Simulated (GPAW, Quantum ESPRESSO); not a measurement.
Consider LiCl (Fm-3m).

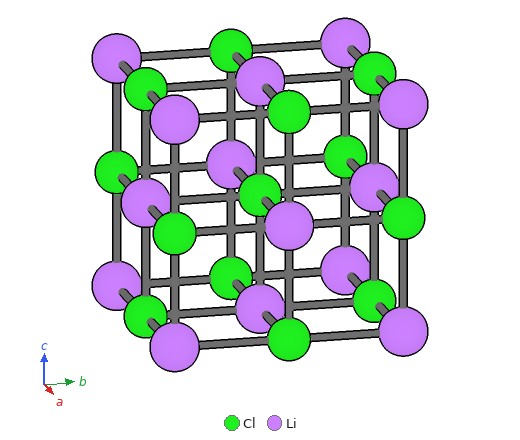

The structure (chlorine green, lithium purple). Some periodic images of atoms are drawn too.

```
Cl Li
1.0
     0.00000    2.56477    2.56477
     2.56477    0.00000    2.56477
     2.56477    2.56477    0.00000
Cl Li
1 1
Direct
  0.50000 0.50000 0.50000
  0.00000 0.00000 0.00000
```

Absorber: atom 1, with 6 Li at 2.56 Å (octahedral, site symmetry m-3m). Method: GPAW, LDA, full core hole (charged cell), 16-atom cell with 7.3 Å between holes, 4×4×4 k points, dipole transitions, Gaussian full width 0.9 eV up to 4 eV, rising linearly to 3.5 eV at 25 eV.

The database entry behind the starting cell differs from later determinations by our own check (0.1 to 0.3 % short, probably kX units), so it need not match the best structure at ambient conditions.

Q: Where do the maxima of the Cl K edge fall?

Main maxima up to 24 eV above the zero (height): 2.5 eV (1.87), 4.7 eV (3.96), 8.6 eV (0.50), 16.5 eV (1.17) and 23.2 eV (1.07). A K edge sees empty p states on the absorber. The total-energy difference plus the lowest empty eigenvalue puts the zero at 2827.65 eV. One term is added: -17.80 eV, since the hole is spin-paired here and a spin-polarised one costs that much less in the free atom (computed apart). The photon energy is then 2809.85 eV. The functional and the charged cell's background leave an error in such absolute values: in the free atom LDA prices this hole 9.7 eV below PBE (computed apart), and PBE is itself good to a few eV.

The Cl K spectrum (energy from the lowest empty level; intensity scaled to a mean of 1 over the first 20 eV):

```
E (eV)  intensity
  -2.0       0.00
  -0.5       0.00
   1.0       0.23
   2.5       1.87
   4.0       2.60
   5.5       2.65
   7.0       0.24
   8.5       0.50
  10.0       0.38
  11.5       0.43
  13.0       0.63
  14.5       0.90
  16.0       1.15
  17.5       1.05
  19.0       0.80
  20.5       0.86
  22.0       0.99
  23.5       1.06
  25.0       0.93
  26.5       0.94
  28.0       1.12
  29.5       1.26
```

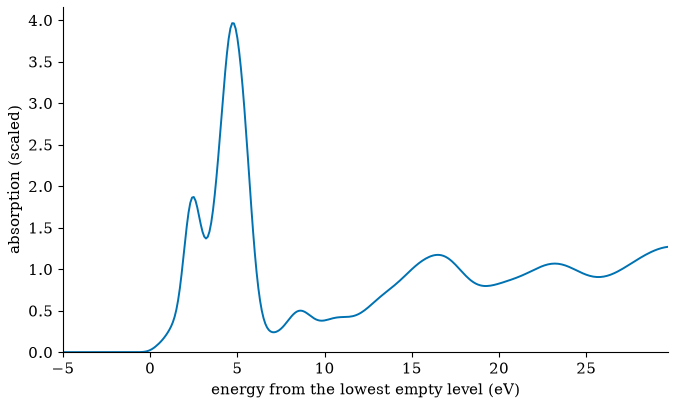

The Cl K edge.

The mesh is coarse (0.27 Å⁻¹ between points), so small maxima may be mesh ripples. The structure is a published determination, not relaxed.

Measured cost of the runs behind these results (GPAW, LDA, LiCl, cutoff 500 eV), all on 4 MPI ranks of Arm Neoverse V2, shared host:

| run | atoms | k-mesh | spectrum's k-mesh | empty bands | core hole | wall time |
| --- | --- | --- | --- | --- | --- | --- |
| SCF | 2 | 8×8×8 | – | – | – | 2.5 s |
| core-level spectrum | 16 | 3×3×3 | 4×4×4 | 163 | FCH | 55 s |

[Banner, clock and machine lines of the logs are left out without a mark of their own.]

[Logs are printed without paths, hosts, clocks, repeated set-up lines and the standing remarks that a program may print on its own settings, such as how far it seeks lower states.]

[Hosts, paths, dates, database ids (printed as entryN), source tags and the programs' standing remarks are cut or masked in the printed files.]

[Lists of maxima count a maximum above −3 eV only where it reaches 4 % of the highest in the window and stands out from its surroundings by 2 % of it (1.5 % where it reaches 55 %); shoulders and weaker maxima are passed over, and of the rest the first, up to two pre-edge ones and the few strongest are named.]

[This study's Quantum ESPRESSO runs used version 7.5.]
